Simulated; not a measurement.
# Run report: Ti3N3Cl, geometry relaxation (part 1 of 2)

Ti3N3Cl (slab, 7 atoms in the cell), computed with DFT PBE, scalar-relativistic, plane waves, PAW, PAW set soft_1, no spin polarisation.

The structure derives from an entry of the Crystallography Open Database. The input holds or restrains some coordinates. Forces given for the steps count only the free coordinates.

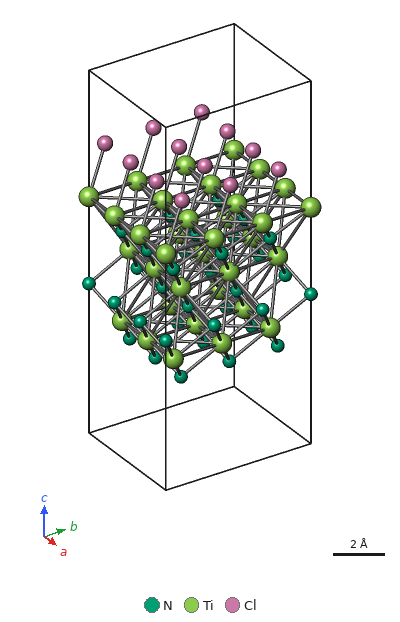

The structure as given in the input (ball-and-stick view of the 3 × 3 repeat of the cell, with the vacuum cut short, seen slightly off an axis). An atom can appear more than once, as a periodic image.

### The input
```yaml
crystal:
  lattice:
    - [3.0028555065, 0.0, 0.0]
    - [-1.5014277533, 2.6005491526, 0.0]
    - [0.0, 0.0, 21.5541471875]
  atoms:
    - { symbol: "N", position: [0.3333333333, 0.6666666667, 0.1855791354] }
    - { symbol: Ti, position: [0.6666666667, 0.3333333333, 0.242454994] }
    - { symbol: "N", position: [0.0, 0.0, 0.2993308526] }
    - { symbol: Ti, position: [0.3333333333, 0.6666666667, 0.3575097833] }
    - { symbol: "N", position: [0.6666666667, 0.3333333333, 0.4147299349] }
    - { symbol: Ti, position: [0.0, 0.0, 0.4664599856] }
    - { symbol: Cl, position: [0.0, 0.3333333333, 0.559275053] }
basis:
  ecutwfc: 420
kpoints:
  mp_grid: { grid: [9, 9, 1] }
hamiltonian:
  xc: pbe
  pseudopotentials: { kind: paw, paw: { folder: soft_1 } }
scf:
  occupations: { method: gaussian, width: 0.1 }
output:
  forces: true
  eigenvalues: true
  write_density: true
  write_potential: true
  elf: true
  volumetric_format: npy
relax:
  adjacent_minimum: "off"
  f_tol: 0.025
  max_steps: 16
  constraints: [{ sites: [0, 1, 2, 3, 4, 5] }, { sites: [6], fix: xy }]
efield:
  axis: 3
  dipole_correction: true
  ramp_width: 0.04
```

Hardware: 2 threads of Arm Neoverse N1, 98 GiB of memory available, shared host.

Command:
```bash
dft run input.yaml --threads 2 --pin off --max-ram 6144MiB --backend cpu --events-out ev --progress --plain --runs-dir out
```

### Output
```
Engine: dft, aarch64-unknown-linux-gnu
Pseudopotentials: kind: paw
Pseudopotential: N, paw, valence charge 5, recommended cutoff 420 eV (normal), [file]
Pseudopotential: Ti, paw, valence charge 12, recommended cutoff 420 eV (normal), [file]
Pseudopotential: Cl, paw, valence charge 7, recommended cutoff 420 eV (normal), [file]
Functional definition: PBE
  parameter kappa = 0.804
  parameter beta = 0.06672455060314922
  exchange = pbe_x(kappa = kappa, mu = beta*pi^2/3)
  correlation = pbe_c(beta = beta)
Crystal: 7 atoms, lattice volume = 168.318 Å³
Basis set: ecut = 420 eV, 3205 PW (Γ), exchange–correlation on 48×48×300 points (8 copies of the dense FFT grid, shifted against one another)
Bands: 36, of which v1, the nominal top of the filled ones, is band 29 counted from 1 (28 counted from 0)
Symmetry: 1 space group operations
Space group: P1 (ITA 1), of the structure as read, at distance tolerance 5.5e-5 Å
k-points: 41 of 81 (time reversal used)
Non-local potential: N, projectors of the file, l = 0: 2, l = 1: 2, l = 2: 1
Non-local potential: Ti, projectors of the file, l = 0: 3, l = 1: 2, l = 2: 3, l = 3: 1
Non-local potential: Cl, projectors of the file, l = 0: 2, l = 1: 2, l = 2: 1
PAW form: soft (Blöchl's): semilocal exchange-correlation on the pseudo side does not see the compensation charge
PAW one-centre angular grid: N, 110 points (default); XC on 64 Gauss nodes
PAW one-centre angular grid: Ti, 590 points (default); XC on 64 Gauss nodes
PAW one-centre angular grid: Cl, 110 points (default); XC on 64 Gauss nodes
Initial density: superposition of atomic densities (neutral atoms: chi_scale 0, normalization atom)
Initial wavefunctions: pseudopotential atomic-orbital guess
Functional: x = pbe(κ = 0.804, μ = 0.2195149727645171), c = pbe(β = 0.06672455060314922)
SCF iter   1: F=—  HF=-9746.577599 eV  |F-HF|=—  |Δ(HF+E_count)|=         —  Δρ=1.25e-1  dr2=6.45e1  ethr=3.10e-3  p=-0.000 e·Å  D=-1.12e-6 V/Å  ΔV_dip=0.00 eV  dr2_dipole=2.27e1  V_vac-E_F(+/−)=8.10/8.10 eV  ⟨swp⟩=8.0  Hψ=7700  notcnv=0
efield: sawtooth ramp at fractional position 0.8524 (placed from the atoms, in the widest stretch of the axis that holds none; the zero of the levels goes with the place), width 0.0400; the density the first Hamiltonian is built on has a dipole p = -0.000 e·Å; the dipole correction subtracts the counter field D = -1.12e-6 V/Å, which shifts the + side's vacuum level by +0.00 eV against the − side's; the planar-averaged density in the ramp window peaks in size at 2.0e-6 e/Å³
preconditioner: auto → LDOS  [metal: Δε(μ)=0.037 eV  Ē_g=9.505 eV  σ=0.100 eV  W_gap=0.21  n_scr=14 (ndim 8)  ℏωp=16.7 eV  f_vac=0.491  D(μ)=2.42/eV (n_scr^D=10)  β→1.0]
SCF iter   2: F=—  HF=-9769.948529 eV  |F-HF|=—  |Δ(HF+E_count)|=    2.34e1  Δρ=2.85e-1  dr2=4.40e2  ethr=3.10e-3  p=0.428 e·Å  D=4.60e-1 V/Å  ΔV_dip=-9.92 eV  dr2_dipole=1.60e2  V_vac-E_F(+/−)=3.50/13.43 eV  ⟨swp⟩=7.1  Hψ=5250  notcnv=0  defer=74  recentre
SCF iter   3: F=—  HF=-9739.748737 eV  |F-HF|=—  |Δ(HF+E_count)|=    3.02e1  Δρ=4.81e-2  dr2=2.05e1  ethr=3.10e-3  p=0.046 e·Å  D=4.92e-2 V/Å  ΔV_dip=-1.06 eV  dr2_dipole=9.49e0  V_vac-E_F(+/−)=6.67/7.73 eV  ⟨swp⟩=4.6  Hψ=4332  notcnv=0  defer=51
SCF iter   4: F=—  HF=-9738.757121 eV  |F-HF|=—  |Δ(HF+E_count)|=   9.92e-1  Δρ=3.18e-2  dr2=5.67e0  ethr=3.10e-3  p=0.102 e·Å  D=1.10e-1 V/Å  ΔV_dip=-2.37 eV  dr2_dipole=1.81e0  V_vac-E_F(+/−)=5.05/7.43 eV  ⟨swp⟩=3.7  Hψ=2728  notcnv=0  defer=70
SCF iter   5: F=—  HF=-9738.462951 eV  |F-HF|=—  |Δ(HF+E_count)|=   2.94e-1  Δρ=1.62e-2  dr2=1.06e0  ethr=3.10e-3  p=0.143 e·Å  D=1.54e-1 V/Å  ΔV_dip=-3.32 eV  dr2_dipole=1.59e-2  V_vac-E_F(+/−)=5.06/8.38 eV  ⟨swp⟩=2.4  Hψ=2181  notcnv=0  defer=69
SCF iter   6: F=—  HF=-9738.383837 eV  |F-HF|=—  |Δ(HF+E_count)|=   7.91e-2  Δρ=5.75e-3  dr2=1.52e-1  ethr=1.82e-3  p=0.142 e·Å  D=1.53e-1 V/Å  ΔV_dip=-3.30 eV  dr2_dipole=4.94e-2  V_vac-E_F(+/−)=4.93/8.22 eV  ⟨swp⟩=3.4  Hψ=2035  notcnv=0  defer=67
SCF iter   7: F=—  HF=-9738.381731 eV  |F-HF|=—  |Δ(HF+E_count)|=   2.11e-3  Δρ=3.07e-3  dr2=8.47e-2  ethr=2.63e-4  p=0.141 e·Å  D=1.52e-1 V/Å  ΔV_dip=-3.27 eV  dr2_dipole=2.64e-2  V_vac-E_F(+/−)=4.94/8.21 eV  ⟨swp⟩=2.2  Hψ=2613  notcnv=0  defer=69
SCF iter   8: F=—  HF=-9738.379242 eV  |F-HF|=—  |Δ(HF+E_count)|=   2.49e-3  Δρ=1.95e-3  dr2=2.61e-2  ethr=1.46e-4  p=0.142 e·Å  D=1.53e-1 V/Å  ΔV_dip=-3.30 eV  dr2_dipole=6.16e-3  V_vac-E_F(+/−)=4.92/8.22 eV  ⟨swp⟩=1.2  Hψ=1447  notcnv=0  defer=69
SCF iter   9: F=—  HF=-9738.378458 eV  |F-HF|=—  |Δ(HF+E_count)|=   7.84e-4  Δρ=6.39e-4  dr2=1.43e-3  ethr=4.51e-5  p=0.143 e·Å  D=1.54e-1 V/Å  ΔV_dip=-3.31 eV  dr2_dipole=3.95e-6  V_vac-E_F(+/−)=4.93/8.24 eV  ⟨swp⟩=2.1  Hψ=1769  notcnv=0  defer=69
SCF iter  10: F=—  HF=-9738.378482 eV  |F-HF|=—  |Δ(HF+E_count)|=   2.35e-5  Δρ=1.76e-4  dr2=6.13e-4  ethr=2.47e-6  p=0.143 e·Å  D=1.54e-1 V/Å  ΔV_dip=-3.32 eV  dr2_dipole=2.36e-4  V_vac-E_F(+/−)=4.92/8.25 eV  ⟨swp⟩=2.2  Hψ=2021  notcnv=0  defer=69
SCF iter  11: F=—  HF=-9738.378472 eV  |F-HF|=—  |Δ(HF+E_count)|=   9.49e-6  Δρ=8.56e-5  dr2=2.96e-5  ethr=1.06e-6  p=0.143 e·Å  D=1.54e-1 V/Å  ΔV_dip=-3.32 eV  dr2_dipole=5.65e-6  V_vac-E_F(+/−)=4.93/8.24 eV  ⟨swp⟩=1.1  Hψ=1446  notcnv=0  defer=69
SCF iter  12: F=-9738.378467 eV  HF=-9738.378473 eV  |F-HF|=6.12e-6  |Δ(HF+E_count)|=   3.39e-7  Δρ=2.66e-5  dr2=5.41e-6  ethr=2.69e-8  p=0.143 e·Å  D=1.54e-1 V/Å  ΔV_dip=-3.32 eV  dr2_dipole=1.24e-6  V_vac-E_F(+/−)=4.93/8.24 eV  ⟨swp⟩=24.4  Hψ=18564  notcnv=0
SCF 1 converged in 12 iterations: F = -9738.378467 eV  dr2 = 5.41e-6
  greatest PAW one-centre occupation: 0.999 electrons in one spin orbital (limit 2), on the Ti atom at site 1 (counted from 0), in its partial waves of l = 0
relax step   1: F+E_penalty+E_count = -9738.37846666 eV  Δ(F+E_penalty+E_count) = +0.000e0 eV  max|allowed force component| = 9.056e-2 eV/Å  Δτ_max = 0.0000 Å  (12 SCF iters, dr2 threshold 1.56e-5 eV, accepted)
Initial density: handed on by an earlier stage of this run
Initial wavefunctions: those handed on with the density
iter 1 solved again at ethr=1.30e-6 eV; its pass at ethr=3.10e-3 eV (dr2=7.54e-4 eV) is discarded
SCF iter   1: F=—  HF=-9738.378819 eV  |F-HF|=—  |Δ(HF+E_count)|=         —  Δρ=3.05e-4  dr2=7.51e-4  ethr=1.30e-6  p=0.143 e·Å  D=1.54e-1 V/Å  ΔV_dip=-3.32 eV  dr2_dipole=2.11e-4  V_vac-E_F(+/−)=4.93/8.25 eV  ⟨swp⟩=2.0  Hψ=4123  notcnv=0
efield: sawtooth ramp at fractional position 0.8524 (handed on by an earlier solve), width 0.0400; the density the first Hamiltonian is built on has a dipole p = 0.143 e·Å; the dipole correction subtracts the counter field D = 1.54e-1 V/Å, which shifts the + side's vacuum level by -3.32 eV against the − side's; the planar-averaged density in the ramp window peaks in size at 1.6e-6 e/Å³
preconditioner: auto → LDOS  [metal: Δε(μ)=0.024 eV  Ē_g=7.880 eV  σ=0.100 eV  W_gap=0.13  n_scr=14 (ndim 8)  ℏωp=16.7 eV  f_vac=0.501  D(μ)=2.03/eV (n_scr^D=10)  β→1.0]
SCF iter   2: F=—  HF=-9738.378796 eV  |F-HF|=—  |Δ(HF+E_count)|=   2.24e-5  Δρ=2.72e-4  dr2=4.45e-4  ethr=1.29e-6  p=0.141 e·Å  D=1.51e-1 V/Å  ΔV_dip=-3.26 eV  dr2_dipole=5.95e-5  V_vac-E_F(+/−)=4.98/8.24 eV  ⟨swp⟩=2.7  Hψ=2060  notcnv=0
SCF iter   3: F=—  HF=-9738.378715 eV  |F-HF|=—  |Δ(HF+E_count)|=   8.12e-5  Δρ=4.42e-5  dr2=8.04e-6  ethr=7.67e-7  p=0.142 e·Å  D=1.53e-1 V/Å  ΔV_dip=-3.29 eV  dr2_dipole=4.31e-9  V_vac-E_F(+/−)=4.95/8.24 eV  ⟨swp⟩=2.6  Hψ=1956  notcnv=0
SCF iter   4: F=—  HF=-9738.378773 eV  |F-HF|=—  |Δ(HF+E_count)|=   5.74e-5  Δρ=2.88e-5  dr2=2.77e-6  ethr=1.39e-8  p=0.142 e·Å  D=1.53e-1 V/Å  ΔV_dip=-3.29 eV  dr2_dipole=2.76e-7  V_vac-E_F(+/−)=4.95/8.24 eV  ⟨swp⟩=3.0  Hψ=2591  notcnv=0
SCF iter   5: F=—  HF=-9738.378773 eV  |F-HF|=—  |Δ(HF+E_count)|=   1.02e-7  Δρ=7.45e-6  dr2=1.60e-7  ethr=4.77e-9  p=0.142 e·Å  D=1.53e-1 V/Å  ΔV_dip=-3.29 eV  dr2_dipole=4.55e-9  V_vac-E_F(+/−)=4.95/8.24 eV  ⟨swp⟩=2.0  Hψ=1705  notcnv=0
SCF iter   6: F=-9738.378773 eV  HF=-9738.378773 eV  |F-HF|=1.80e-8  |Δ(HF+E_count)|=   6.16e-8  Δρ=3.07e-6  dr2=1.82e-8  ethr=1.72e-10  p=0.142 e·Å  D=1.53e-1 V/Å  ΔV_dip=-3.29 eV  dr2_dipole=5.87e-10  V_vac-E_F(+/−)=4.95/8.24 eV  ⟨swp⟩=16.8  Hψ=13022  notcnv=0
SCF 2 converged in 6 iterations: F = -9738.378773 eV  dr2 = 1.82e-8
relax step   2: F+E_penalty+E_count = -9738.37877270 eV  Δ(F+E_penalty+E_count) = -3.060e-4 eV  max|allowed force component| = 1.458e-3 eV/Å  Δτ_max = 0.0066 Å  (6 SCF iters, accepted)
```

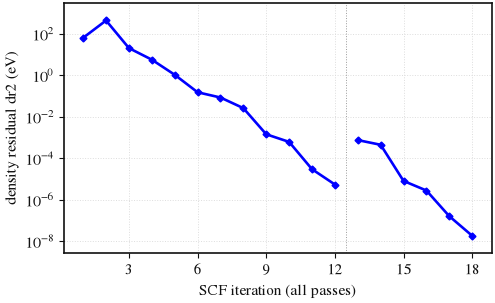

Convergence of the self-consistent field: density residual dr2 against the SCF iteration. The dotted lines part the SCF passes of the relaxation: geometry steps, rejected trials and re-solves on a re-selected basis. The passes take 12 and 6 iterations.
